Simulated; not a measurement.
# Cost against accuracy in the optics of HgSe

How far do the settings move the optical read-outs of HgSe?

Program: an electronic-structure code. Level of theory: DFT, PBE, plane-wave PAW, default files, scalar-relativistic, independent-particle optical response without local fields. Results are calculated unless marked as measured.

### Step 1. The starting structure

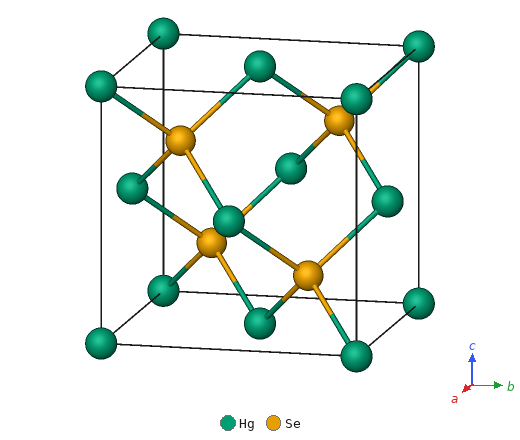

The starting structure, seen slightly off an axis (mercury teal, selenium orange). This picture shows the conventional cell, with its axes. Bonds to atoms that aren't drawn are left out. Some periodic images of atoms are drawn too.

Coordinates:

```cif
data_structure
_symmetry_space_group_name_H-M 'F-43m'
_symmetry_Int_Tables_number 216
_cell_length_a 6.0780
_cell_length_b 6.0780
_cell_length_c 6.0780
_cell_angle_alpha 90.000
_cell_angle_beta 90.000
_cell_angle_gamma 90.000
_cell_volume 224.53
loop_
_atom_site_label
_atom_site_type_symbol
_atom_site_symmetry_multiplicity
_atom_site_Wyckoff_symbol
_atom_site_fract_x
_atom_site_fract_y
_atom_site_fract_z
_atom_site_occupancy
Hg1 Hg 4 a 0.00000 0.00000 0.00000 1
Se1 Se 4 c 0.25000 0.25000 0.25000 1
```

### Step 2. Spectrum

The spectrum is a sum over vertical transitions between filled and empty bands at the fixed density, so many empty bands are needed.

The input, input.yaml:

```yaml
crystal:
  lattice:
    - [0.0, 3.039, 3.039]
    - [3.039, 0.0, 3.039]
    - [3.039, 3.039, 0.0]
  atoms:
    - { symbol: Hg, position: [0.0, 0.0, 0.0] }
    - { symbol: Se, position: [0.75, 0.75, 0.75] }
kpoints:
  mp_grid: { grid: [8, 8, 8] }
scf:
  occupations: { method: fermi_dirac, width: 0.1 }
hamiltonian:
  xc: pbe
  pseudopotentials: { kind: paw }
output:
  optics:
    e_range: [0, 30]
    de: 0.05
    sigma: 0.1
    drude_damping: 0.1
    nscf_kmesh: { grid: [11, 11, 11] }
    bands: auto
```

On the command line:

```console
$ dft run input.yaml --threads 2 --pin off --max-ram 5120MiB --backend cpu --events-out ev --progress --plain --runs-dir out
```

Numbers of over 12 decimals in the logs are rounded to 6 here.

Output:

```text
[...]
Crystal: 2 atoms, lattice volume = 56.133 Å³
Basis set: ecut = 420 eV, 1067 PW (Γ)
Bands: 22, of which v1, the nominal top of the filled ones, is band 18 counted from 1 (17 counted from 0)
[...]
Space group: F-43m (ITA 216), of the structure as read, at distance tolerance 3.8e-5 Å
k-points: 29 of 512 (time reversal used)
[...]
preconditioner: auto → none  [insulator: Δε(μ)=0.614 eV  Ē_g=11.329 eV  σ=0.100 eV  W_gap=0.85  n_scr=14 (ndim 8)  ℏωp=21.0 eV  f_vac=0.193  D(μ)=0.05/eV (n_scr^D=0)  ε∞_Penn≈4.4]
[...]
SCF 1 converged in 8 iterations: F = -19282.889407 eV  dr2 = 1.12e-12
[...]
SCF converged after 8 iterations
Free energy (F): -19282.889407 eV
[...]
Fermi energy:    9.087181 eV
[...]
(head of the table of spectra)
# intraband_term = drude
# n_periodic_directions = 3
# eps1_interband_at_0(xx yy zz xy xz yz) = 18.688383 18.688383 18.688383 0.000000 -0.000000 0.000000
# eps1_interband_at_0_completed(xx yy zz) = 18.705989 18.705989 18.705989
# k_sum = mesh_cells
# eps2_relative_error = 0.0007
# drude_weight_relative_error = 0.0021
# eps1_interband_at_0_relative_error = 0.0037
# f_sum_interband_n_eff(xx yy zz) = 25.067361 25.067361 25.067361
# f_sum_interband_n_eff_momentum_only(xx yy zz) = 15.295194 15.295194 15.295194
# fermi_ev = 9.104722
# fermi_mp_grid = 11 11 11
# fermi_mp_shift = 0 0 0
# occupation_method = fermi_dirac
# smearing_width_ev = 1e-1
# drude_damping_ev = 1e-1
# drude_plasma_energy_squared_ev2(xx yy zz xy xz yz) = 0.364337 0.364337 0.364337 -0.000000 0.000000 -0.000000
# drude_plasma_energy_ev(xx yy zz) = 0.603604 0.603604 0.603604
# f_sum_intraband_n_eff(xx yy zz) = 0.014832 0.014832 0.014832
# f_sum_n_eff(xx yy zz) = 25.082194 25.082194 25.082194 of n_electrons = 36.000000
```

The job ended after 5.1 min (2 threads of Arm Neoverse N1, shared host; peak memory 1.2 GiB).

Numbers from this step:

- main peak of the optical conductivity above 1 eV, first axis: 6.679 eV
- centre of weight of the strongest loss peak in the window: 14.69 eV
- Drude plasma energy, first axis: 0.6036 eV
- bands summed: 82
- spectra valid up to: 56.6349 eV
- program's estimate of the k-sum error in Im epsilon: 0.07 %
- electrons in the f-sum: 25.08

The Im ε, any direction has structure finer than the step of the table below, so its rows give means over 2 eV, whole bins alone (the curve runs from 0.3 to 30 eV). Peaks (eV: height): 2.1: 11.2, 5.1: 11.5, 6.7: 10.2.

Table of Im ε, any direction by photon energy; means over each step:

| photon energy (eV) | Im ε, any direction |
| --- | --- |
| 2 | 7.64 |
| 4 | 5.77 |
| 6 | 7.34 |
| 8 | 4.38 |
| 10 | 2.02 |
| 12 | 1.28 |
| 14 | 0.879 |
| 16 | 0.672 |
| 18 | 0.791 |
| 20 | 0.667 |
| 22 | 0.530 |
| 24 | 0.451 |
| 26 | 0.500 |
| 28 | 0.467 |

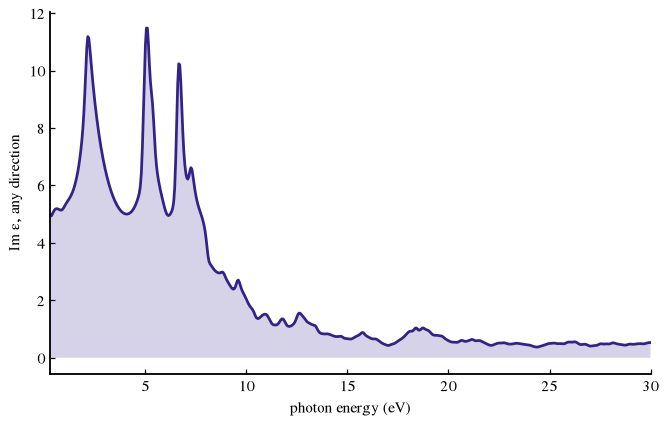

Im ε, any direction against photon energy.

### Step 3. Settings drawn wide

A setting or two is moved away from the usual value to see whether the spectrum cares.

Edit input.yaml of step 2 so:

```diff
@@ -11,3 +11,3 @@
 scf:
-  occupations: { method: fermi_dirac, width: 0.1 }
+  occupations: { method: tetrahedron_uncorrected }
 hamiltonian:
```

Output:

```text
Engine: dft, aarch64-unknown-linux-gnu
Pseudopotentials: kind: paw
Pseudopotential: Hg, paw, valence charge 20, recommended cutoff 420 eV (normal), Hg.paw
Pseudopotential: Se, paw, valence charge 16, recommended cutoff 420 eV (normal), Se.paw
Functional definition: PBE
  parameter kappa = 0.804
  parameter beta = 0.066725
  exchange = pbe_x(kappa = kappa, mu = beta*pi^2/3)
  correlation = pbe_c(beta = beta)
Crystal: 2 atoms, lattice volume = 56.133 Å³
Basis set: ecut = 420 eV, 1067 PW (Γ)
Bands: 22, of which v1, the nominal top of the filled ones, is band 18 counted from 1 (17 counted from 0)
Symmetry: 24 space group operations
[... 1 set-up line left out ...]
k-points: 29 of 512 (time reversal used)
Non-local potential: Hg, projectors of the file, l = 0: 3, l = 1: 2, l = 2: 2, l = 3: 1
Non-local potential: Se, projectors of the file, l = 0: 2, l = 1: 2, l = 2: 3, l = 3: 1
PAW form: soft (Blöchl's): semilocal exchange-correlation on the pseudo side does not see the compensation charge
PAW one-centre angular grid: Hg, 590 points (default); XC on 64 Gauss nodes
PAW one-centre angular grid: Se, 590 points (default); XC on 64 Gauss nodes
Initial density: superposition of atomic densities (neutral atoms: chi_scale 0, normalization atom), corrected by the library's trained network
Initial wavefunctions: pseudopotential atomic-orbital guess
Functional: x = pbe(κ = 0.804, μ = 0.219515), c = pbe(β = 0.066725)
SCF iter   1: F=—  HF=-19282.887350 eV  |F-HF|=—  |Δ(HF+E_count)|=         —  Δρ=1.24e-3  dr2=1.52e-3  ethr=1.77e-3  ⟨swp⟩=6.0  Hψ=2824  notcnv=0
preconditioner: auto → none  [metal: no gap  n_scr=14 (ndim 8)  ℏωp=21.0 eV  f_vac=0.193  sad-step TF]
SCF iter   2: F=—  HF=-19282.888081 eV  |F-HF|=—  |Δ(HF+E_count)|=   7.30e-4  Δρ=7.53e-4  dr2=5.86e-4  ethr=4.22e-6  ⟨swp⟩=2.2  Hψ=1254  notcnv=0
SCF iter   3: F=—  HF=-19282.888185 eV  |F-HF|=—  |Δ(HF+E_count)|=   1.04e-4  Δρ=3.53e-4  dr2=5.55e-5  ethr=1.63e-6  ⟨swp⟩=2.3  Hψ=1024  notcnv=0
SCF iter   4: F=—  HF=-19282.888181 eV  |F-HF|=—  |Δ(HF+E_count)|=   4.12e-6  Δρ=1.12e-4  dr2=6.70e-6  ethr=1.54e-7  ⟨swp⟩=2.6  Hψ=1265  notcnv=0
SCF iter   5: F=—  HF=-19282.888187 eV  |F-HF|=—  |Δ(HF+E_count)|=   6.12e-6  Δρ=4.76e-5  dr2=1.67e-6  ethr=1.86e-8  ⟨swp⟩=2.9  Hψ=1089  notcnv=0
SCF iter   6: F=—  HF=-19282.888185 eV  |F-HF|=—  |Δ(HF+E_count)|=   1.73e-6  Δρ=5.94e-6  dr2=1.11e-8  ethr=4.65e-9  ⟨swp⟩=2.9  Hψ=1056  notcnv=0
SCF iter   7: F=—  HF=-19282.888185 eV  |F-HF|=—  |Δ(HF+E_count)|=   1.10e-8  Δρ=1.24e-6  dr2=7.93e-10  ethr=3.07e-11  ⟨swp⟩=3.0  Hψ=1306  notcnv=0
SCF iter   8: F=—  HF=-19282.888185 eV  |F-HF|=—  |Δ(HF+E_count)|=   1.38e-9  Δρ=5.97e-7  dr2=1.14e-10  ethr=2.20e-12  ⟨swp⟩=3.1  Hψ=1266  notcnv=0
SCF iter   9: F=-19282.888185 eV  HF=-19282.888185 eV  |F-HF|=0.00e0  |Δ(HF+E_count)|=  4.00e-11  Δρ=2.90e-8  dr2=2.33e-13  ethr=1.00e-12  ⟨swp⟩=2.0  Hψ=1843  notcnv=0
SCF 1 converged in 9 iterations: F = -19282.888185 eV  dr2 = 2.33e-13
[...]
NSCF: frozen V_eff on 56 k-points
WARN: output.optics: the band pass at 78 bands failed: optics analysis refused: output.optics: at fractional k = (0.000000, 0.000000, 0.000000) (k-point 0, solve channel 0) the direct gap between bands 17 and 18 (all counted from 0) is 1.794e-13 eV. It must reach both output.optics.direct_gap_floor, 1.000e-3 eV, and the eigensolver's uncertainty on these two levels, 6.379e-8 eV. The gap is under the eigensolver's unc [...]
NSCF: frozen V_eff on 56 k-points
WARN: output.optics: not made: optics analysis refused: output.optics: at fractional k = (0.000000, 0.000000, 0.000000) (k-point 0, solve channel 0) the direct gap between bands 17 and 18 (all counted from 0) is 4.263e-14 eV. It must reach both output.optics.direct_gap_floor, 1.000e-3 eV, and the eigensolver's uncertainty on these two levels, 1.153e-6 eV. The gap is under the eigensolver's uncertainty, and their sum  [...]
SCF converged after 9 iterations
Free energy (F): -19282.888185 eV
Harris-Foulkes:  -19282.888185 eV  (|F-HF|=0.00e0)
Internal energy: -19282.888185 eV  (E = F + TS)
E sigma→0 (E₀):  -19282.888185 eV
Fermi energy:    8.899911 eV
--- Per-component energies (eV) ---
  E_band       = -869.488444
  E_kinetic    = 722.436008
  E_local      = -5776.248484  (includes V_loc(G=0)·N_el)
  E_nonlocal   = -522.621883
  E_hartree    = 2644.575073
  E_xc         = -324.611041
  E_vxc        = -360.479036  (∫ρ·V_xc dr)
  E_paw        = -11855.651935  (= ΣΔE_a)
  E_vpaw       = -221.725549  (= ΣTr[D̂ρ^β])
  E_aug_tail   = 0.000345  (compensation charges beyond the density's cutoff)
  E_ewald      = -4170.766268
  E_smearing   = -0.000000  (= −TS)
  E_closure    = 0.000000  (closes the sum)
  Σ components = -19282.888185   (vs F -19282.888185, Δ=0.00e0)
--- Band table (eV; the first three rows and the last of 29) ---
  k-point 0: bands = [... 14 lower, 2.4679, 7.9698, 8.8999, 8.8999, 8.8999, 14.3974, 14.3974, 14.3974]
  k-point 1: bands = [... 14 lower, 2.4655, 7.0544, 8.7405, 8.7405, 9.5189, 14.0577, 14.6145, 14.6145]
  k-point 2: bands = [... 14 lower, 2.4709, 5.6480, 8.3843, 8.3843, 9.9766, 14.2648, 15.0017, 15.0017]
  k-point 28: bands = [... 14 lower, 3.0890, 3.5974, 6.1498, 6.4751, 12.5290, 14.0355, 14.9956, 16.3687]
Error: optics analysis refused: output.optics: at fractional k = (0.000000, 0.000000, 0.000000) (k-point 0, solve channel 0) the direct gap between bands 17 and 18 (all counted from 0) is 4.263e-14 eV. It must reach both output.optics.direct_gap_floor, 1.000e-3 eV, and the eigensolver's uncertainty on these two levels, 1.153e-6 eV. The gap is under the eigensolver's uncertainty, and their sum is under the floor. If t [...]
```

Wall time 31 s (2 threads); peak memory 0.4 GiB.

The run stopped after its SCF cycle had converged; no result of it is taken.

The program's message: “Error: optics analysis refused: output.optics: at fractional k = (0.000000, 0.000000, 0.000000) (k-point 0, solve channel 0) the direct gap between bands 17 and 18 (all counted from 0) is 4.263e-14 eV …”

### Step 4. Results

- main peak of the optical conductivity above 1 eV, first axis: 6.68 eV
- Drude plasma energy, first axis: 0.604 eV
- centre of weight of the strongest loss peak in the window, first axis: 14.7 eV

What this shows: Along x the bare Drude plasma energy is 0.6 eV; Re ε first rises through zero at 0.11 eV, far lower, because interband transitions screen the carriers. Im ε is 19 there, so the loss peak at that energy is weak. In the base run ε includes the program's bounded estimate of what the bands above those summed add. The carriers' damping of 0.1 eV is typed, not computed; at 0.8 eV the carriers give 1 % of Im ε along the first axis; the rest comes from the sum over bands, which at low energy also holds close bands and the noise of the mesh. Spin-orbit coupling is left out although heavy atoms are present. Bands touch or overlap by little at this level, so the carriers are few and their weight hangs on smearing, mesh and functional. The Fermi-Dirac width of 0.1 eV acts as an electron temperature of 1200 K in the carriers' term. Besides steps told in other documents, this task had 1 step that the program refused or didn't finish; those not told in a step above aren't shown.

[Logs are printed without paths, hosts, clocks, repeated set-up lines and the standing remarks that a program may print on its own settings, such as how far it seeks lower states.]

[Hosts, paths, dates, database ids (printed as entryN), source tags and the programs' standing remarks are cut or masked in the printed files.]
